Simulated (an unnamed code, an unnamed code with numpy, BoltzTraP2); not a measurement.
## What limits the mobility in HfO2

Aim: how strongly do carriers in HfO2 couple to the lattice, and what mobility can be expected?

Calculated with the unnamed code; DFT LDA, scalar-relativistic, plane waves, PAW.

**1. Starting point**

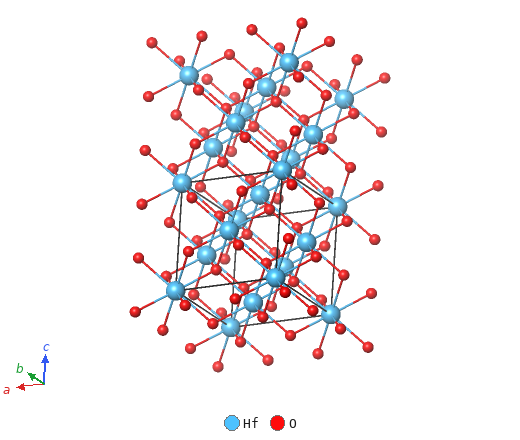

Start, viewed from a free direction; hafnium blue, oxygen red. 1×1×2 cells are drawn. This picture shows the conventional cell, with its axes. Some periodic images of atoms are drawn too.

**2. Run at the given cell**

The cell keeps its given size, so that the results do not carry the functional's error in volume. The pressure of -17 GPa is far more than such an error explains, so the entry or the level fits this crystal badly. Symmetry or small forces leave the ions in place.

The input, input.yaml:

```yaml
crystal:
  lattice:
    - [0.0, 2.5575, 2.5575]
    - [2.5575, 0.0, 2.5575]
    - [2.5575, 2.5575, 0.0]
  atoms:
    - { symbol: Hf, position: [0.0, 0.0, 0.0] }
    - { symbol: O, position: [0.25, 0.25, 0.25] }
    - { symbol: O, position: [0.75, 0.75, 0.75] }
kpoints:
  mp_grid: { grid: [8, 8, 8] }
hamiltonian:
  xc: lda
scf:
  occupations: { method: gaussian, width: 0.02 }
output:
  forces: true
  stress: true
  eigenvalues: true
  populations: true
  write_density: true
  write_potential: true
  elf: true
  volumetric_format: npy
```

The run is started by

```console
$ dft run input.yaml --threads 2 --pin off --max-ram 5120MiB --backend cpu --events-out ev --progress --plain --runs-dir out
```

Numbers of over 12 decimals in the logs are rounded to 6 here.

Output:

```text
Engine: dft, aarch64-unknown-linux-gnu
Pseudopotentials: kind: paw
Pseudopotential: Hf, paw, valence charge 26, recommended cutoff 420 eV (normal), Hf.paw
Pseudopotential: O, paw, valence charge 6, recommended cutoff 420 eV (normal), O.paw
Functional definition: SPW92
  exchange = slater_x
  correlation = pw_c
Crystal: 3 atoms, lattice volume = 33.456 Å³
Basis set: ecut = 420 eV, 645 PW (Γ)
[...]
k-point 1: bands = [... 15 lower, 10.2520, 14.0425, 14.2221, 14.2221, 19.0328, 19.0328, 21.1390, 24.4810]
  k-point 2: bands = [... 15 lower, 11.2148, 13.1254, 13.7035, 13.7035, 19.4519, 19.4519, 21.8177, 23.9350]
  k-point 28: bands = [... 15 lower, 12.5616, 12.5616, 13.6983, 14.9185, 19.6648, 19.9717, 21.9073, 21.9073]
--- Löwdin populations: 3 sites ---
  site symbol       q [e]
     0     Hf     24.5780
     1      O      6.6609
     2      O      6.6609
  spilling = 0.002636 (of n_electrons = 38.000000)
[key lines of the parts left out:]
SCF converged after 7 iterations
Free energy (F): -16592.865878 eV
Fermi energy:    16.873440 eV
P = ⅓ Tr σ = -16.5481 GPa (-165.481 kbar)
```

Wall time 0.96 s (2 threads of Arm Neoverse V2, shared host); peak memory 0.3 GiB.

This step gave:

```
free energy                         : -16592.8659 eV
pressure                            : -16.55 GPa
energy per atom                     : -5530.9553 eV
volume per atom                     : 11.15 Å³
VBM k                               : 0, -0.5, -0.5
CBM k                               : 0, -0.5, -0.5
gap on the ground-state mesh        : 3.505 eV
direct gap on the ground-state mesh : 3.505 eV
```

At this level the gap is 3.50 eV on the k-mesh of the self-consistent run, which can miss the band edges.

**3. Curvature at the band edges**

Central differences along 13 directions give the curvature at each extremum. Two step lengths are used, which the caption names.

input.yaml, the sections that differ from step 2:

```yaml
scf:
  occupations: { method: gaussian, width: 0.01 }
  n_extra_bands: 9
output:
  eigenvalues: true
  eigenstates:
    kpoints:
      - [0.0, -0.5, -0.5]
      - [0.0, -0.49674369, -0.49674369]
      - [0.00325631, -0.5, -0.49674369]
      - [0.00325631, -0.49674369, -0.5]
      - [0.002302559, -0.497697441, -0.495394882]
      - [-0.002302559, -0.497697441, -0.5]
      - [0.002302559, -0.495394882, -0.497697441]
      - [-0.002302559, -0.5, -0.497697441]
      [... 257 more points cut here ...]
checkpoint:
  read: start.run
  write: ck
  compress: false
  write_wavefunctions: false
  write_every: 100000
# crystal, kpoints, hamiltonian: as in step 2
```

Output:

```text
[...]
Crystal: 3 atoms, lattice volume = 33.456 Å³
Basis set: ecut = 420 eV, 645 PW (Γ)
Bands: 28, of which v1, the nominal top of the filled ones, is band 19 counted from 1 (18 counted from 0)
Symmetry: 48 space group operations
[...]
k-points: 29 of 512
[...]
--- Band table (eV; the first three rows and the last of 29) ---
  k-point 0: bands = [... 15 lower, 9.8335, 14.5082, 14.5082, 14.5082, 18.7492, 18.7492, 20.5270, 25.1616, ... 5 higher]
  k-point 1: bands = [... 15 lower, 10.2520, 14.0426, 14.2221, 14.2221, 19.0328, 19.0328, 21.1390, 24.4810, ... 5 higher]
  k-point 2: bands = [... 15 lower, 11.2148, 13.1254, 13.7035, 13.7035, 19.4518, 19.4518, 21.8177, 23.9350, ... 5 higher]
  k-point 28: bands = [... 15 lower, 12.5616, 12.5616, 13.6983, 14.9185, 19.6647, 19.9716, 21.9073, 21.9073, ... 5 higher]
[key lines of the parts left out:]
SCF converged after 2 iterations
Free energy (F): -16592.865878 eV
Fermi energy:    16.873438 eV
```

Run time: 3.7 s. Hardware: 2 threads; peak memory 0.35 GiB.

This step gave:

```yaml
gap: 3.505 eV
least_direct_gap_at_the_extrema: 3.505 eV
```

Principal masses from central differences at 0.008 and 0.03 1/Å; none where several bands meet, where no mass tensor could be fitted or where the gap at the point is too small for a parabola. Band extrema:

```csv
band,point,k1,k2,k3,valleys in the zone,degeneracy,E - E_VBM (eV),direct gap there (eV),m1 (m_e),m2 (m_e),m3 (m_e),DOS mass of one valley (m_e),conductivity mass (m_e),non-parabolicity (1/eV)
conduction,X,0,-0.5,-0.5,3,1,3.505,3.505,0.709,0.709,1.18,0.839,0.817,-
conduction,Γ,0,0,0,1,2,3.628,4.241,-,-,-,-,-,-
conduction,Γ-K 0.68,0,0.2553,-0.2553,12,1,4.066,4.823,1.02,1.84,2.81,1.74,1.59,-
valence,X,0,-0.5,-0.5,3,1,0,3.505,0.284,3.15,3.15,1.41,0.722,-
valence,Γ-K 0.33,0,0.1241,-0.1241,12,1,-0.5843,4.583,0.264,2.73,23.8,2.58,0.716,-
```

The refined gap is 3.505 eV, within a few meV of the value on the ground-state mesh. Spin–orbit coupling is left out, and with these heavy atoms it can move the edges and change the masses.

**4. Deformation potentials**

Levels of different cells share no zero. Differences between bands need none; single edges are taken against the potential at the nuclei and a deep semicore band.

This step: DFT LDA, scalar-relativistic, plane waves, PAW (unnamed code with numpy post-processing).

Numbers from this step:

```
bulk modulus                            : 210 GPa
conduction volume potential             : 2.241 eV, from the deepest semicore band
valence volume potential                : 4.664 eV, from the deepest semicore band
C11                                     : 507.2 GPa
C12                                     : 60.9 GPa
C44                                     : 60.1 GPa
Ξu of the X valleys                     : 0.246 eV, Herring-Vogt Xi_u of that conduction valley
effective acoustic potentials           : 2.25 eV, electrons, as the scattering model takes them: the volume part, with a shear part where a uniaxial potential or b and d were obtained; below cubic symmetry the r.m.s. over the strain directions that were run, each counted once
volume deformation potential of the gap : -2.423 eV, dE_gap/dlnV
pressure coefficient of the gap         : 11.5 meV/GPa
```

Central differences at +-0.005; hydro per unit volume strain; trig: xy = yz = xz; mean over a degenerate set; potential at the nuclei: smooth potential under a Gaussian of 0.2 Å, mean over atoms; neither reference gives absolute potentials. Deformation, by row:

```csv
strain,band,point,kx (Å⁻¹),ky (Å⁻¹),kz (Å⁻¹),"dE/d(strain), from the electrostatic potential at the nuclei (eV)",the same from the deepest semicore band (eV),lowest branch less the mean (eV),highest branch less the mean (eV)
hydro,conduction,X,-1.228,0,0,-0.389,2.241,-,-
hydro,conduction,Γ,0,0,0,-0.145,2.484,0,0
hydro,conduction,Γ-K 0.68,0,0.627,-0.627,-0.73,1.899,-,-
hydro,valence,X,-1.228,0,0,2.034,4.664,-,-
zz,conduction,X,-1.228,0,0,-0.475,2.161,-,-
zz,conduction,X,0,0,-1.228,-0.228,2.407,-,-
zz,conduction,Γ,0,0,0,-0.148,2.488,-5.129,5.129
zz,conduction,Γ-K 0.68,0,0.627,-0.627,-3.539,-0.904,-,-
zz,conduction,Γ-K 0.68,0.627,-0.627,0,4.877,7.512,-,-
zz,valence,X,-1.228,0,0,5.43,8.065,-,-
zz,valence,X,0,0,-1.228,-4.771,-2.135,-,-
trig,conduction,X,-1.228,0,0,-0.023,-0.011,-,-
trig,conduction,Γ,0,0,0,-0.009,0.003,0,0
trig,conduction,Γ-K 0.68,0,0.627,-0.627,7.409,7.421,-,-
trig,conduction,Γ-K 0.68,-0.627,0,-0.627,-7.434,-7.422,-,-
trig,valence,X,-1.228,0,0,-0.05,-0.038,-,-
```

One per cent more volume, by uniform scaling, moves the gap of 3.50 eV by -24 meV.

**5. Zone-centre phonons and dielectric response**

The response to fields and displacements at Γ gives ε∞, the Born charges and the optical modes.

This step: DFT LDA, scalar-relativistic, plane waves, PAW (unnamed code).

input.yaml, the sections that differ from step 3:

```yaml
scf:
  occupations: { method: fixed }
output:
  eigenvalues: true
phonons:
  method: dfpt
  dielectric: true
  rigid_motions: translations
# crystal, kpoints, hamiltonian: as in step 3
# checkpoint: removed
```

Output:

```text
[...]
Crystal: 3 atoms, lattice volume = 33.456 Å³
Basis set: ecut = 420 eV, 645 PW (Γ), exchange–correlation on 50×50×50 points (8 copies of the dense FFT grid, shifted against one another)
Bands: 23, of which v1, the nominal top of the filled ones, is band 19 counted from 1 (18 counted from 0)
[... 1 set-up line as in the run before ...]
k-points: 95 of 512 (irreducible under 4 space group operations, time reversal used)
[...]
optical modes at Γ + LO–TO along q̂ = [1.0000, 0.0000, 0.0000]:
      ω (cm⁻¹)  modes    IR ((D/Å)²/amu)
[...]
optical modes at Γ + LO–TO along q̂ = [0.0000, 1.0000, 0.0000]:
      ω (cm⁻¹)  modes    IR ((D/Å)²/amu)
[...]
582.24      1            26.2855
  optical modes at Γ + LO–TO along q̂ = [0.0000, 0.0000, 1.0000]:
      ω (cm⁻¹)  modes    IR ((D/Å)²/amu)
        174.29      2            52.5710
        537.62      3             0.0000
        582.24      1            26.2855
[key lines of the parts left out:]
SCF converged after 8 iterations
Free energy (F): -16592.865879 eV
Fermi energy:    15.121040 eV
```

Run time: 20 s. Hardware: 2 threads; peak memory 0.56 GiB.

This step gave:

```
CBM k       : -0.5, 0, -0.5
point group : m-3m
```

ε∞:

```
5.43 0.00 0.00
0.00 5.43 0.00
0.00 0.00 5.43
```

ε₀ (ions relaxed, fixed cell):

```
60.59  0.00  0.00
 0.00 60.59  0.00
 0.00  0.00 60.59
```

Born charge (rows field, columns displacement) (e), principal values of the symmetric part by kind of site:

```csv
atom,atoms with these values,low,middle,high,mean
Hf1,1,5.56,5.56,5.56,5.56
O2,2,-2.78,-2.78,-2.78,-2.78
```

In full for O2:

```
-2.78  0.00  0.00
 0.00 -2.78  0.00
 0.00  0.00 -2.78
```

Transverse modes. Lines of the infrared spectrum (strongest = 100):

```csv
position (cm⁻¹),label,"IR intensity ((D/A)^2/amu), degenerate modes summed, relative"
174,T1u,100
538,T2g,0.0
```

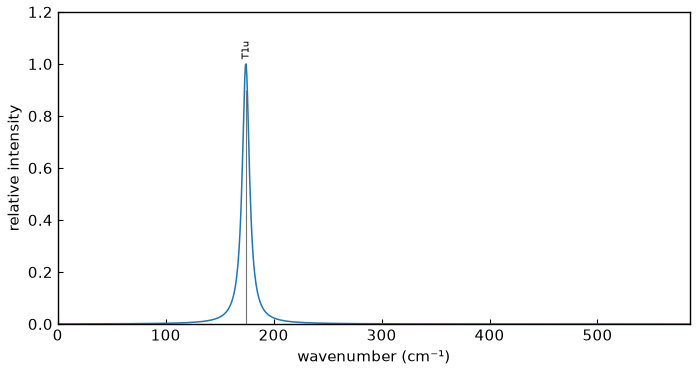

The infrared spectrum, broadened with Lorentzians of width 8 cm⁻¹; bars mark the lines.

No LO-TO term; unit eigenvectors of the mass-weighted matrix. The modes at Γ (shares of kinetic energy by element, %):

```csv
mode,frequency (cm⁻¹),symmetry,Hf %,O %
1,0.0,T1u,85,15
2,0.0,T1u,85,15
3,0.0,T1u,85,15
4,174.3,T1u,15,85
5,174.3,T1u,15,85
6,174.3,T1u,15,85
7,537.6,T2g,0,100
8,537.6,T2g,0,100
9,537.6,T2g,0,100
```

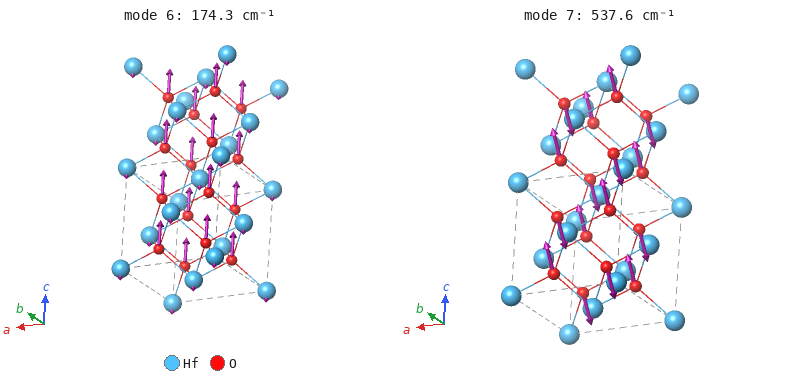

Displacement patterns of modes 6 and 7 at Γ; arrows are exaggerated. 1×1×2 conventional cells are drawn. Some periodic images of atoms are drawn too.

The ions raise the dielectric constant from 5.43 to 60.6, as means over the axes. At Γ itself the modes leave out the LO-TO term; with it the longitudinal polar modes lie above their transverse partners.

**6. Models fed with these numbers**

The masses and dielectric data now enter closed formulas: Feynman's polaron for polar coupling, and, with the potentials and the stiffness, relaxation times for acoustic, polar and impurity scattering.

This step: DFT LDA, scalar-relativistic, plane waves, PAW (unnamed code with numpy post-processing).

This step gave:

```
electron hydrogenic level          : 3.03 meV, effective-mass donor or acceptor, conductivity mass and static constant
electron bohr radius               : 39.3 Å
hole hydrogenic level              : 2.67 meV, effective-mass donor or acceptor, conductivity mass and static constant
hole bohr radius                   : 44.4 Å
Fröhlich estimate of the gap shift : -349 meV, zero-point, weak-coupling estimate
Wannier exciton binding            : 177, 1.42 meV, with eps_inf and with eps_static
```

Parabolic valleys; elastic rates added, polar scattering with in-scattering (Rode's ladder). Electrons at 300 K, model:

```csv
n = N_ionised (cm^-3),mobility (cm²/Vs),|S| (uV/K),conductivity (S/cm),power factor (uW/cm K²)
1.00e15,71.7,1112,0.0115,0.0142
1.00e16,71.7,914,0.115,0.0958
1.00e17,71.4,715,1.14,0.586
1.00e18,70.1,518,11.2,3.01
1.00e19,63.7,322,102,10.6
1.00e20,43.2,136,692,12.8
```

Parabolic valleys; elastic rates added, polar scattering with in-scattering (Rode's ladder). Holes at 300 K, model:

```csv
n = N_ionised (cm^-3),mobility (cm²/Vs),|S| (uV/K),conductivity (S/cm),power factor (uW/cm K²)
1.00e15,58.4,1178,0.00936,0.013
1.00e16,58.4,980,0.0935,0.0898
1.00e17,58.3,782,0.934,0.571
1.00e18,57.6,584,9.23,3.14
1.00e19,54.2,388,86.8,13
1.00e20,42.8,196,685,26.2
```

Isotropic Froehlich model, one effective LO mode; binding, v, w, mass and radius near 0 K, while the mobility takes v and w at 300 K. Polarons, by row:

```csv
carrier,Froehlich alpha,alpha hw (meV),Feynman binding energy (meV),v,w,model mass v²/w² (band masses),radius (Å),Hellwarth mobility at 300 K (cm²/Vs)
electron,2.11,152,157,3.22,2.65,1.47,13.6,19.4
hole,2.73,197,206,3.33,2.55,1.7,9.04,14.4
```

300 K, model. Mobility against carriers; values in cm²/Vs:

```csv
carriers (cm^-3),"electron, mobility","hole, mobility"
1.0e15,71.7,58.4
1.0e16,71.7,58.4
1.0e17,71.4,58.3
1.0e18,70.1,57.6
1.0e19,63.7,54.2
1.0e20,43.2,42.8
```

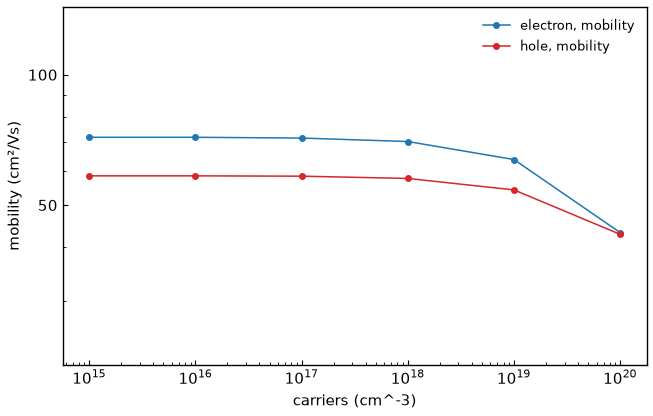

Mobility, plotted against carriers.

Models at n = N_ionised = 1e16 cm^-3; no intervalley or optical deformation scattering. Table of electron mobility by temperature; values in cm²/Vs:

```csv
temperature (K),Hellwarth polaron,acoustic,polar optical,impurity,total
100,2130,37600,23400,1.7e5,11700
150,186,20500,1450,2.8e5,1320
200,58.4,13300,342,4.1e5,331
300,19.4,7240,72.6,7.0e5,71.7
400,11.5,4700,31.5,1.0e6,31.3
500,8.54,3370,18.9,1.4e6,18.8
700,6.1,2030,10.7,2.1e6,10.6
```

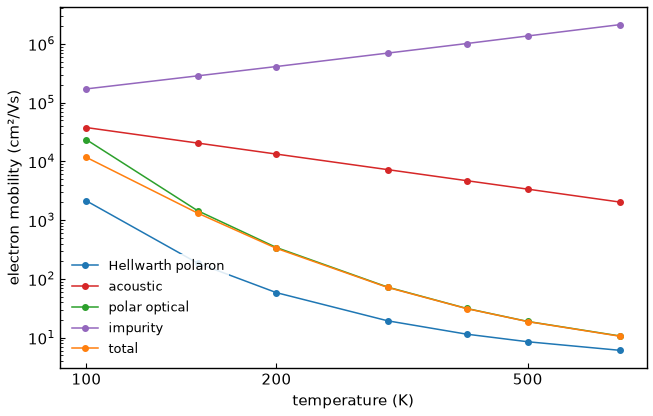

Electron mobility, plotted against temperature.

Models at n = N_ionised = 1e16 cm^-3; no intervalley or optical deformation scattering. Hole mobility against temperature; values in cm²/Vs:

```csv
temperature (K),Hellwarth polaron,acoustic,polar optical,impurity,total
100,1580,4560,20500,2.4e5,3380
150,138,2480,1270,3.9e5,796
200,43.2,1610,299,5.7e5,245
300,14.4,877,63.5,9.7e5,58.4
400,8.56,570,27.6,1.4e6,26.1
500,6.37,408,16.5,1.9e6,15.8
700,4.62,246,9.36,3.0e6,8.99
```

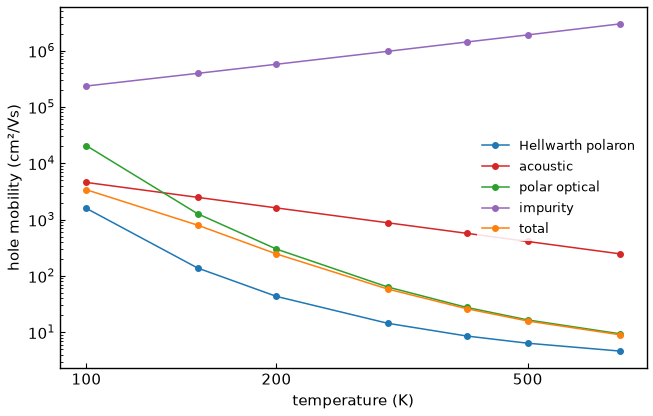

Hole mobility against temperature.

Formulas: α = (e²/4πε₀ħ)(1/ε∞ − 1/ε₀)√(m/2ħω) with the density-of-states mass of one valley; Feynman's variational v and w at temperature (Ōsaka), with Hellwarth's mobility on the conductivity mass; acoustic rate ∝ D² kT g(E)/C; Brooks–Herring impurities; elastic rates added at each energy, and the polar term solved with its in-scattering on Rode's ladder of energies E ± ħω; hydrogenic level 13.6 eV · m/ε₀² on the conductivity mass. The relaxation-time rows were computed again from the same inputs, since a first pass had left out the in-scattering and read low.

The models took:

| Property | Result |
| --- | --- |
| masses from | DFT LDA, scalar-relativistic, plane waves, PAW  |
| coupling from | DFT LDA, scalar-relativistic, plane waves, PAW  |
| ε∞ | 5.43  |
| ε static | 60.59  |
| LO energy | 72.19 meV, effective (Hellwarth-Biaggio B) |
| longitudinal modulus | 376.8 GPa |
| potential reference | deepest semicore band  |
| electron DOS mass | 0.839 m_e, one valley and band |
| electron conductivity mass | 0.817 m_e |
| electron valleys or bands | 3  |
| electron deformation potential | 2.25 eV (0.5 at least) |
| hole DOS mass | 1.41 m_e, one valley and band |
| hole conductivity mass | 0.722 m_e |
| hole valleys or bands | 3  |
| hole deformation potential | 4.66 eV (0.5 at least) |

**7. Outcome**

```json
{
  "electron polaron": "α = 2.11, binding 157 meV, Hellwarth mobility (polar modes) 19.4 cm²/Vs at 300 K",
  "hole polaron": "α = 2.73, binding 206 meV, Hellwarth mobility (polar modes) 14.4 cm²/Vs at 300 K",
  "electron mobility, model, 300 K, 1e17 cm⁻³": "71.4 cm²/Vs",
  "hole mobility, model, 300 K, 1e17 cm⁻³": "58.3 cm²/Vs",
  "electron hydrogenic level": "3.03 meV, effective-mass donor or acceptor, conductivity mass and static constant",
  "electron bohr radius": "39.3 Å",
  "hole hydrogenic level": "2.67 meV, effective-mass donor or acceptor, conductivity mass and static constant",
  "hole bohr radius": "44.4 Å",
  "Fröhlich estimate of the gap shift": "-349 meV, zero-point, weak-coupling estimate",
  "Wannier exciton binding": "177, 1.42 meV, with eps_inf and with eps_static"
}
```

**Reading.** The relaxation-time mobilities include in-scattering, computed again from the inputs after a first pass without it. Both carriers couple with intermediate strength, and form large polarons of raised mass. The continuum model cannot tell whether a carrier traps itself on a few atoms, as holes do in many halides and oxides. Two models stand side by side: the polaron model dresses the carrier and counts polar modes alone, while the relaxation-time model keeps the bare mass and adds acoustic and impurity scattering, so their mobilities need not agree. Hellwarth's formula also reads low where kT is well under the phonon energy, by about 3kT/2ħω. For electrons at 300 K and 1e16 cm⁻³ the polar optical scattering limits the model's mobility. For holes at 300 K and 1e16 cm⁻³ the polar optical scattering limits the model's mobility. These are closed-form models on parabolic, isotropic bands, good for trends. They leave out intervalley, optical deformation and piezoelectric scattering, so where polar coupling is weak the mobilities can be several times too high, for holes up to ten times. Semilocal functionals usually give gaps that are too small, and light masses that are too light along with them. Spin–orbit coupling is left out, which can shift and split bands of the heavier elements. The cell is held at the given size, where this functional leaves a pressure of -16.5 GPa; gaps, masses and elastic constants belong to that cell. Heavy hole masses rest on level differences of a few meV, which the changing plane-wave count disturbs at this cutoff; they can be off by a quarter.

[Launcher and loader lines and one remark on files are left out of these logs.]

[Logs are printed without paths, hosts, clocks, repeated set-up lines and the standing remarks that a program may print on its own settings, such as how far it seeks lower states.]

[Hosts, paths, dates, database ids (printed as entryN), source tags and the programs' standing remarks are cut or masked in the printed files.]
